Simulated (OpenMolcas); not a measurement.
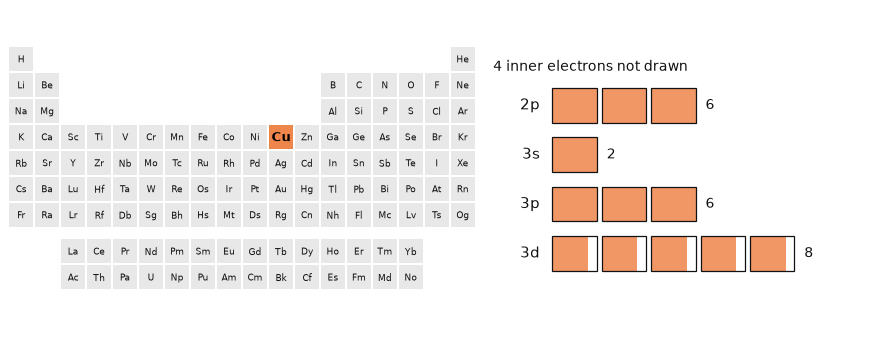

Figure 1. Left, the place of copper in the periodic table; right, the outer shells of the leading configuration of the lowest level: a box for each of the 2l + 1 orbitals, shaded by the share of the shell that is filled, with the electron count at the right.

# Cu³⁺: multiconfigurational calculation

- system: Cu³⁺, among 6 point charges of −1.3 e at 2.1 Å, tetragonal octahedron (D4h), axial distortion 0.95, whose field is part of the energies.
- method: state-averaged SS-CASPT2, IPEA shift 0.25, imaginary shift 0.1 hartree, closed shells 3s 3p correlated, active space 8 electrons in the shell 3d, basis ANO-RCC-VDZP, DKH2 scalar Hamiltonian, spin-orbit coupling by RASSI with atomic mean-field integrals (OpenMolcas)

**Input**
```
&GATEWAY
Coord
1

Cu 0.0 0.0 0.0
Basis=ANO-RCC-VDZP
Group=XYZ
NoMove
AngMom=0.0 0.0 0.0
AMFI
XField
3 Angstrom 0
2.100000 0.000000 0.000000 -1.300000
0.000000 2.100000 0.000000 -1.300000
0.000000 0.000000 1.995000 -1.300000
&SEWARD
&RASSCF
FileOrb=start.orb
Symmetry=1
Spin=3
nActEl=8 0 0
Inactive=3 6
Ras2=5 0
CIRoot=10 10 1
SDav=10
CIMx=300
Iter=120 100
PrWF=0.3
OrbListing=Nothing
MaxOrb=0
>>> COPY $Project.JobIph JOB001
&RASSCF
FileOrb=start.orb
Symmetry=1
Spin=1
nActEl=8 0 0
Inactive=3 6
Ras2=5 0
CIRoot=15 15 1
SDav=15
CIMx=300
Iter=120 100
PrWF=0.3
OrbListing=Nothing
MaxOrb=0
>>> COPY $Project.JobIph JOB002
&RASSI
NrOfJobIphs=2 10 15
1 2 3 4 5 6 7 8 9 10
1 2 3 4 5 6 7 8 9 10 11 12 13 14 15
IphNames
JOB001
JOB002
EJob
SpinOrbit
DIPRint=1.0
SOCoupling=1000.0
Subsets=2
Property=9
'ANGMOM' 1 'ANGMOM' 2 'ANGMOM' 3 'MLTPL  1' 1 'MLTPL  1' 2 'MLTPL  1' 3
'AMFI' 1 'AMFI' 2 'AMFI' 3
SOProperty=3
'ANGMOM' 1 'ANGMOM' 2 'ANGMOM' 3
>>> COPY JOB001 $Project.JobIph
&CASPT2
Multistate=10 1 2 3 4 5 6 7 8 9 10
NoMult
Frozen=2 3
IPEA=0.25
Imaginary=0.1
MaxIter=60
WThr=0.0 0.3 0.05
PrWF=0.5
NoMix
>>> COPY JOB002 $Project.JobIph
&CASPT2
Multistate=15 1 2 3 4 5 6 7 8 9 10 11 12 13 14 15
NoMult
Frozen=2 3
IPEA=0.25
Imaginary=0.1
MaxIter=60
WThr=0.0 0.3 0.05
PrWF=0.5
NoMix
```

The file start.orb holds starting orbitals from an earlier step. A driver script formed the levels outside the program, from RASSI's spin-orbit matrix and the CASPT2 energies (for multi-state variants, the effective Hamiltonian), averaged over the components of each term or state. The log and the time are those of the CASPT2 step.

Hardware: 1 thread of Arm Neoverse V1, 24 GiB of memory available, shared host.

Run as:
```bash
OMP_NUM_THREADS=1 MOLCAS_MEM=1689 MOLCAS_PROJECT=a pymolcas a.inp > a.log  # once for each step of the input, in one work folder
```

**The program's output (extracts)**
```
--- CASPT2 ---
Orbital specifications:
      -----------------------

      Symmetry species                           1   2
                                                ag  au
      Frozen orbitals                            2   3
      Inactive orbitals                          1   3
      Active orbitals                            5   0
      Secondary orbitals                         7  13
      Deleted orbitals                           0   0
      Number of basis functions                 15  19
Type of calculation                        SS-CASPT2
      Fock operator                              state-specific
      IPEA shift                                 0.25
      Real shift                                 0.00
      Imaginary shift                            0.10
      The input orbitals will be transformed to quasi-canonical
Reference energy:       -1656.9210602968
      E2 (Non-variational):      -0.4153878421
      Shift correction:          -0.0000765483
      E2 (Variational):          -0.4154643905
      Total energy:           -1657.3365246872
      Residual norm:              0.0000009898
      Reference weight:           0.95058
      Contributions to the CASPT2 correlation energy
      Active & Virtual Only:         -0.2011822476
      One Inactive Excited:          -0.1651469891
      Two Inactive Excited:          -0.0490586055
Reference energy:       -1656.9143764690
      E2 (Non-variational):      -0.4142173980
      Shift correction:          -0.0000759199
      E2 (Variational):          -0.4142933178
      Total energy:           -1657.3286697869
      Residual norm:              0.0000000359
      Reference weight:           0.95083
      Contributions to the CASPT2 correlation energy
      Active & Virtual Only:         -0.2003379593
      One Inactive Excited:          -0.1648345554
      Two Inactive Excited:          -0.0490448833
::    CASPT2 Root  1     Total energy:  -1657.33652469
::    CASPT2 Root  2     Total energy:  -1657.32866979
::    CASPT2 Root  3     Total energy:  -1657.33228120
::    CASPT2 Root  4     Total energy:  -1657.33228120
::    CASPT2 Root  5     Total energy:  -1657.32459716
::    CASPT2 Root  6     Total energy:  -1657.32398780
::    CASPT2 Root  7     Total energy:  -1657.32398780
::    CASPT2 Root  8     Total energy:  -1657.24257214
::    CASPT2 Root  9     Total energy:  -1657.24257214
::    CASPT2 Root 10     Total energy:  -1657.23736262
--- CASPT2 ---
Orbital specifications:
      -----------------------

      Symmetry species                           1   2
                                                ag  au
      Frozen orbitals                            2   3
      Inactive orbitals                          1   3
      Active orbitals                            5   0
      Secondary orbitals                         7  13
      Deleted orbitals                           0   0
      Number of basis functions                 15  19
Type of calculation                        SS-CASPT2
      Fock operator                              state-specific
      IPEA shift                                 0.25
      Real shift                                 0.00
      Imaginary shift                            0.10
      The input orbitals will be transformed to quasi-canonical
Reference energy:       -1656.8332785979
      E2 (Non-variational):      -0.4318682901
      Shift correction:          -0.0000828019
      E2 (Variational):          -0.4319510920
      Total energy:           -1657.2652296900
      Residual norm:              0.0000000317
      Reference weight:           0.94759
      Contributions to the CASPT2 correlation energy
      Active & Virtual Only:         -0.2074889696
      One Inactive Excited:          -0.1672771653
      Two Inactive Excited:          -0.0571021553
Reference energy:       -1656.8320506744
      E2 (Non-variational):      -0.4314478823
      Shift correction:          -0.0000825119
      E2 (Variational):          -0.4315303942
      Total energy:           -1657.2635810686
      Residual norm:              0.0000000318
      Reference weight:           0.94769
      Contributions to the CASPT2 correlation energy
      Active & Virtual Only:         -0.2072166931
      One Inactive Excited:          -0.1672058576
      Two Inactive Excited:          -0.0570253316
::    CASPT2 Root  1     Total energy:  -1657.26522969
::    CASPT2 Root  2     Total energy:  -1657.26358107
::    CASPT2 Root  3     Total energy:  -1657.26078112
::    CASPT2 Root  4     Total energy:  -1657.25951672
::    CASPT2 Root  5     Total energy:  -1657.25951672
::    CASPT2 Root  6     Total energy:  -1657.21385050
::    CASPT2 Root  7     Total energy:  -1657.20992387
::    CASPT2 Root  8     Total energy:  -1657.20992387
::    CASPT2 Root  9     Total energy:  -1657.20955447
::    CASPT2 Root 10     Total energy:  -1657.20764542
::    CASPT2 Root 11     Total energy:  -1657.20281642
::    CASPT2 Root 12     Total energy:  -1657.20216543
::    CASPT2 Root 13     Total energy:  -1657.20566884
::    CASPT2 Root 14     Total energy:  -1657.20566884
::    CASPT2 Root 15     Total energy:  -1657.05230762
```

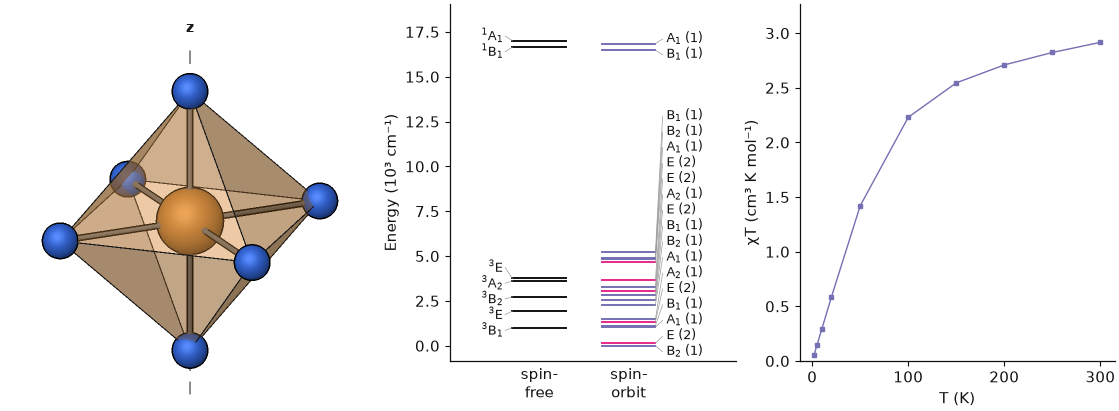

Figure 2. Cu³⁺ (3d⁸) among 6 point charges of −1.3 e at 2.1 Å, arranged as: tetragonal octahedron (D4h), axial distortion 0.95, with its levels and susceptibility. Labels give the representation in O, Td, D4 or D3 as the site allows (double group for half-integer spin) where it could be assigned and, in brackets, the degeneracy; spin-free states, where drawn, share the zero of the spin-orbit levels. Powder susceptibility by Van Vleck's formula. The ground level is B₂, non-degenerate, 100 % from states of spin multiplicity 3. The next level lies at 140 cm⁻¹ (E). The lowest spin-free state is ³B₁, from the free-ion F term; of the same spin there follow at 931 cm⁻¹ (³E), 1,720 cm⁻¹ (³B₂) and 2,620 cm⁻¹ (³A₂) above it. χT is 0.0586 cm³ K mol⁻¹ at 2 K and 2.92 at 300 K, an effective moment of 4.83 μB.

**Summary**

| quantity | value |
| --- | --- |
| outcome | converged |
| energy of the lowest spin-free term | −1657.33652 hartree |
| energy of the lowest spin-orbit level | −1657.34110 hartree |
| CASPT2 correlation energy | −0.4155 hartree |
| largest spread among components of a term | 0.0 cm⁻¹ |
| lowest reference weight | 0.943 |
| wall time | 1.7 s |

**Notes**

Limits: point charges lack covalency, field too small at true ligand charges.
